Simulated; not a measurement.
# BiF3: energies, forces and stress near the listed structure

How do energy, forces, pressure and gap of BiF3 change under swapped elements, distortions that keep the symmetry? Each case is one self-consistent run.

Method: DFT PBE+D3(BJ), scalar-relativistic, plane waves, PAW.

**1. The system as given**

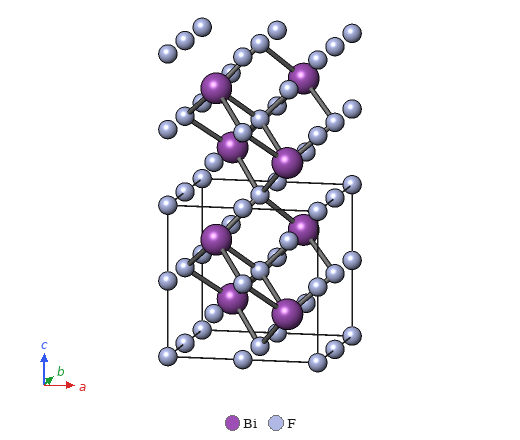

Start, viewed slightly off an axis; bismuth purple, fluorine light blue. 1×1×2 cells are drawn. Atoms on the faces are drawn again on the opposite ones.

Structure file:

```
CELL_PARAMETERS angstrom
5.85300 0.00000 0.00000
0.00000 5.85300 0.00000
0.00000 0.00000 5.85300
ATOMIC_POSITIONS crystal
Bi 0.73700 0.73700 0.73700
Bi 0.73700 0.26300 0.26300
Bi 0.26300 0.26300 0.73700
Bi 0.26300 0.73700 0.26300
F 0.00000 0.00000 0.00000
F 0.50000 0.50000 0.50000
F 0.00000 0.50000 0.50000
F 0.50000 0.00000 0.50000
F 0.50000 0.50000 0.00000
F 0.50000 0.00000 0.00000
F 0.00000 0.50000 0.00000
F 0.00000 0.00000 0.50000
F 0.25000 0.25000 0.25000
F 0.25000 0.75000 0.75000
F 0.75000 0.75000 0.25000
F 0.75000 0.25000 0.75000
```

The structure comes from the Crystallography Open Database.

**2. Quick check of gap, pressure and forces**

The input, input.yaml:

```yaml
crystal:
  lattice:
    - [5.853, 0.0, 0.0]
    - [0.0, 5.853, 0.0]
    - [0.0, 0.0, 5.853]
  atoms:
    - { symbol: Bi, position: [0.737, 0.737, 0.737] }
    - { symbol: Bi, position: [0.737, 0.263, 0.263] }
    - { symbol: Bi, position: [0.263, 0.263, 0.737] }
    - { symbol: Bi, position: [0.263, 0.737, 0.263] }
    - { symbol: F, position: [0.0, 0.0, 0.0] }
    - { symbol: F, position: [0.5, 0.5, 0.5] }
    - { symbol: F, position: [0.0, 0.5, 0.5] }
    - { symbol: F, position: [0.5, 0.0, 0.5] }
    - { symbol: F, position: [0.5, 0.5, 0.0] }
    - { symbol: F, position: [0.5, 0.0, 0.0] }
    - { symbol: F, position: [0.0, 0.5, 0.0] }
    - { symbol: F, position: [0.0, 0.0, 0.5] }
    - { symbol: F, position: [0.25, 0.25, 0.25] }
    - { symbol: F, position: [0.25, 0.75, 0.75] }
    - { symbol: F, position: [0.75, 0.75, 0.25] }
    - { symbol: F, position: [0.75, 0.25, 0.75] }
basis:
  ecutwfc: 420
kpoints:
  mp_grid: { grid: [4, 4, 4] }
hamiltonian:
  xc: pbe
  dispersion: d3bj
scf:
  occupations: { method: gaussian, width: 0.1 }
output:
  forces: true
  stress: true
  eigenvalues: true
```

Launch:

```
$ dft run input.yaml --threads 4 --pin off --max-ram 7168MiB --backend cpu --events-out ev --progress --plain --runs-dir out
```

Standard output:

```text
Warning: RAYON_NUM_THREADS=4 ignored (pool sized by the plan → 4); use --threads N
Engine: dft, x86_64-unknown-linux-gnu
Pseudopotentials: kind: paw
Pseudopotential: Bi, paw, valence charge 15, recommended cutoff 420 eV (normal), Bi.paw
Pseudopotential: F, paw, valence charge 7, recommended cutoff 420 eV (normal), F.paw
Functional definition: PBE
  parameter kappa = 0.804
  parameter beta = 0.06672455060314922
  exchange = pbe_x(kappa = kappa, mu = beta*pi^2/3)
  correlation = pbe_c(beta = beta)
Crystal: 16 atoms, lattice volume = 200.510 Å³
Basis set: ecut = 420 eV, 3887 PW (Γ), exchange–correlation on 80×80×80 points (8 copies of the dense FFT grid, shifted against one another)
Bands: 88, of which v1, the nominal top of the filled ones, is band 72 counted from 1 (71 counted from 0)
Symmetry: 24 space group operations
Space group: P-43m (ITA 215), of the structure as read, at distance tolerance 5.9e-5 Å
k-points: 10 of 64 (time reversal used)
Non-local potential: Bi, projectors of the file, l = 0: 2, l = 1: 2, l = 2: 2, l = 3: 2
Non-local potential: F, projectors of the file, l = 0: 2, l = 1: 2, l = 2: 1
PAW form: soft (Blöchl's): semilocal exchange-correlation on the pseudo side does not see the compensation charge
PAW one-centre angular grid: Bi, 590 points (default); XC on 64 Gauss nodes
PAW one-centre angular grid: F, 110 points (default); XC on 64 Gauss nodes
Initial density: superposition of atomic densities (neutral atoms: chi_scale 0, normalization atom), corrected by the library's trained network
Initial wavefunctions: pseudopotential atomic-orbital guess
Functional: x = pbe(κ = 0.804, μ = 0.2195149727645171), c = pbe(β = 0.06672455060314922)
SCF iter   1: F=—  HF=-59290.094200 eV  |F-HF|=—  |Δ(HF+E_count)|=         —  Δρ=1.60e-3  dr2=3.72e-3  ethr=1.77e-3  ⟨swp⟩=8.5  Hψ=3678  notcnv=0
preconditioner: auto → Resta (q_TF=auto, 2.582 Å⁻¹)  ε∞=3.9  [insulator: Δε(μ)=3.810 eV  Ē_g=18.594 eV  σ=0.100 eV  W_gap=1.00  n_scr=56 (ndim 8)  ℏωp=31.5 eV  f_vac=0.000  D(μ)=0.00/eV (n_scr^D=0)  ε∞_Penn≈3.9]
SCF iter   2: F=—  HF=-59290.099438 eV  |F-HF|=—  |Δ(HF+E_count)|=   5.24e-3  Δρ=7.57e-4  dr2=9.86e-4  ethr=2.58e-6  ⟨swp⟩=3.0  Hψ=1885  notcnv=0
SCF iter   3: F=—  HF=-59290.100647 eV  |F-HF|=—  |Δ(HF+E_count)|=   1.21e-3  Δρ=1.87e-4  dr2=7.91e-5  ethr=6.85e-7  ⟨swp⟩=2.0  Hψ=1165  notcnv=0
automatic band count: iteration 3 solves 83 bands in place of 88: the levels show a gap, and the empty bands left out lie too high to hold charge; the band table lists the bands solved (type scf.n_extra_bands for more)
SCF iter   4: F=—  HF=-59290.101751 eV  |F-HF|=—  |Δ(HF+E_count)|=   1.10e-3  Δρ=4.69e-5  dr2=3.12e-6  ethr=5.50e-8  ⟨swp⟩=2.0  Hψ=1165  notcnv=0
SCF iter   5: F=—  HF=-59290.101752 eV  |F-HF|=—  |Δ(HF+E_count)|=   1.52e-6  Δρ=1.37e-5  dr2=3.00e-7  ethr=2.16e-9  ⟨swp⟩=2.0  Hψ=1485  notcnv=0
SCF iter   6: F=-59290.101752 eV  HF=-59290.101752 eV  |F-HF|=1.31e-8  |Δ(HF+E_count)|=   6.07e-8  Δρ=3.96e-6  dr2=2.48e-8  ethr=6.94e-11  ⟨swp⟩=8.4  Hψ=3618  notcnv=0
SCF 1 converged in 6 iterations: F = -59290.101752 eV  dr2 = 2.48e-8
SCF converged after 6 iterations
Free energy (F): -59290.101752 eV
Harris-Foulkes:  -59290.101752 eV  (|F-HF|=1.31e-8)
Internal energy: -59290.101752 eV  (E = F + TS)
E sigma→0 (E₀):  -59290.101752 eV
Fermi energy:    9.710122 eV
--- Per-component energies (eV) ---
  E_band       = -474.012758
  E_kinetic    = 3665.821436
  E_local      = -10525.165083  (includes V_loc(G=0)·N_el)
  E_nonlocal   = 3140.304296
  E_hartree    = 3493.136736
  E_xc         = -1565.939273
  E_vxc        = -1806.654648  (∫ρ·V_xc dr)
  E_paw        = -45053.505416  (= ΣΔE_a)
  E_vpaw       = -1934.612441  (= ΣTr[D̂ρ^β])
  E_aug_tail   = 0.023108  (compensation charges beyond the density's cutoff)
  E_ewald      = -12441.863214
  E_disp       = -2.914344  (pairwise vdW)
  E_smearing   = -0.000000  (= −TS)
  E_closure    = -0.000000  (closes the sum)
  Σ components = -59290.101752   (vs F -59290.101752, Δ=0.00e0)
--- Forces (eV/Å), atoms counted from 1 ---
  atom   1  Bi     1.01704485     1.01704485     1.01704485
  atom   2  Bi     1.01704485    -1.01704485    -1.01704485
  atom   3  Bi    -1.01704485    -1.01704485     1.01704485
  atom   4  Bi    -1.01704485     1.01704485    -1.01704485
  atom   5  F      0.00000000     0.00000000     0.00000000
  atom   6  F     -0.00000000     0.00000000     0.00000000
  atom   7  F     -0.00000000    -0.00000000     0.00000000
  atom   8  F      0.00000000     0.00000000    -0.00000000
  atom   9  F      0.00000000    -0.00000000    -0.00000000
  atom  10  F     -0.00000000     0.00000000     0.00000000
  atom  11  F      0.00000000     0.00000000    -0.00000000
  atom  12  F      0.00000000     0.00000000     0.00000000
  atom  13  F      0.48937068     0.48937068     0.48937068
  atom  14  F      0.48937068    -0.48937068    -0.48937068
  atom  15  F     -0.48937068    -0.48937068     0.48937068
  atom  16  F     -0.48937068     0.48937068    -0.48937068
  max |Σ_I F_I| component: 6.66e-16 eV/Å
--- Stress (GPa, compression-positive) ---
       -5.289428       0.000000      -0.000000
        0.000000      -5.289428       0.000000
       -0.000000       0.000000      -5.289428
  P = ⅓ Tr σ = -5.2894 GPa (-52.894 kbar)
--- Band table (eV; the first three rows and the last of 10) ---
  k-point 0: bands = ["-15.4101", "-14.6558", "-14.6558", "-14.4529", "-14.1580", "-14.1580", "-14.1580", "-14.1424", "-14.1424", "-14.1424", "-14.1132", "-14.1132", "-14.1074", "-14.1074", "-14.1074", "-14.1000", "-14.1000", "-14.1000", "-14.0948", "-14.0948", "-14.0948", "-13.6003", "-13.6003", "-13.4773", "-13.0679", "-12.6632", "-12.6632", "-12.0609", "-11.4583", "-11.4583", "-11.4583", "-11.2299", "-1.5145", "-1.5145", "-1.5145", "0.0641", "2.6243", "2.6243", "2.6243", "2.9101", "2.9101", "2.9101", "4.4781", "4.4781", "4.4781", "4.7312", "4.7312", "4.7312", "5.5220", "5.5220", "5.5220", "5.7734", "5.7734", "5.7734", "6.2344", "6.2344", "6.2398", "6.3254", "6.3254", "6.3254", "6.5475", "6.5475", "6.5475", "6.8514", "6.8514", "6.8514", "7.6818", "7.6818", "7.6818", "7.7298", "7.7298", "7.7298", "12.1565", "12.1799", "12.1799", "13.4291", "13.4291", "13.4291", "14.2443", "14.2443", "14.2443", "14.2545", "14.2545"]
  k-point 1: bands = ["-15.4060", "-14.6331", "-14.6195", "-14.4572", "-14.1910", "-14.1857", "-14.1522", "-14.1522", "-14.1497", "-14.1374", "-14.1374", "-14.1311", "-14.1107", "-14.1107", "-14.1086", "-14.1016", "-14.1016", "-14.0976", "-14.0976", "-14.0976", "-14.0954", "-13.6179", "-13.4863", "-13.4625", "-13.0122", "-12.7141", "-12.7096", "-12.0807", "-11.4627", "-11.4627", "-11.4252", "-11.2587", "-1.5821", "-1.5821", "-1.3170", "-0.2008", "2.6923", "2.6923", "2.8286", "3.1521", "3.1982", "3.1982", "4.2789", "4.3934", "4.3934", "4.5901", "4.5901", "4.8395", "4.9683", "5.2972", "5.4976", "5.4976", "5.6508", "5.7298", "5.7298", "5.9857", "6.1489", "6.1489", "6.5362", "6.5362", "6.8576", "6.8746", "7.0897", "7.0897", "7.1482", "7.2341", "7.6196", "7.6501", "7.6501", "7.6994", "7.7655", "7.7655", "11.7875", "12.3869", "12.4072", "12.6894", "13.5477", "13.5477", "13.8474", "13.8543", "14.0382", "14.0382", "14.1430"]
  k-point 2: bands = ["-15.4019", "-14.6042", "-14.5565", "-14.4926", "-14.2692", "-14.2234", "-14.1534", "-14.1460", "-14.1460", "-14.1332", "-14.1291", "-14.1291", "-14.1176", "-14.1176", "-14.1065", "-14.1031", "-14.1031", "-14.1004", "-14.1004", "-14.0998", "-14.0766", "-13.6574", "-13.4397", "-13.3776", "-12.9161", "-12.7940", "-12.7762", "-12.1000", "-11.4670", "-11.4670", "-11.3736", "-11.3067", "-1.6459", "-1.6459", "-0.9082", "-0.6719", "2.8003", "2.8003", "3.1644", "3.5143", "3.5143", "3.6061", "3.8892", "4.1332", "4.1332", "4.2459", "4.6147", "4.6147", "4.9570", "5.2505", "5.4129", "5.4886", "5.4886", "5.6667", "5.6667", "5.7549", "5.9431", "5.9431", "6.5228", "6.5228", "7.2482", "7.2956", "7.4072", "7.4260", "7.4260", "7.4475", "7.4911", "7.4911", "7.6166", "7.7936", "7.8041", "7.8041", "11.6143", "11.6742", "12.9208", "12.9416", "13.1736", "13.1788", "13.7776", "13.7776", "13.8517", "13.8517", "13.9120"]
  k-point 9: bands = ["-15.4040", "-14.6070", "-14.6070", "-14.6070", "-14.1435", "-14.1435", "-14.1435", "-14.1356", "-14.1356", "-14.1244", "-14.1244", "-14.1244", "-14.1033", "-14.1033", "-14.1033", "-14.1000", "-14.1000", "-14.1000", "-14.0958", "-14.0958", "-13.7861", "-13.6091", "-13.6091", "-13.6091", "-12.8385", "-12.8385", "-12.8385", "-12.1791", "-11.4197", "-11.4197", "-11.4197", "-11.3943", "-1.3096", "-1.3096", "-1.3096", "-1.2826", "3.2650", "3.2650", "3.2650", "3.8586", "3.8586", "4.1440", "4.1440", "4.1440", "4.3531", "4.3531", "4.3531", "4.4036", "4.8560", "4.8560", "4.8560", "5.1018", "5.1018", "5.4379", "5.4379", "5.4379", "6.5684", "6.6391", "6.6391", "6.6391", "7.4679", "7.4991", "7.4991", "7.4991", "7.5163", "7.5163", "7.5202", "7.5202", "7.5202", "7.5545", "7.5545", "7.5545", "12.1649", "12.1861", "12.1861", "12.1861", "13.2328", "13.2328", "13.2472", "13.2472", "13.2472", "13.2738", "13.2738"]
```

Wall time 5.1 s (4 threads of Intel Xeon Platinum 8175M at 2.50GHz (Skylake/Cascade Lake), shared host); peak memory 0.78 GiB.

Read-out: pressure -5.3 GPa, largest force 1.76 eV/Å, gap on this mesh 3.81 eV.

(Continued in part 2 of 2.)
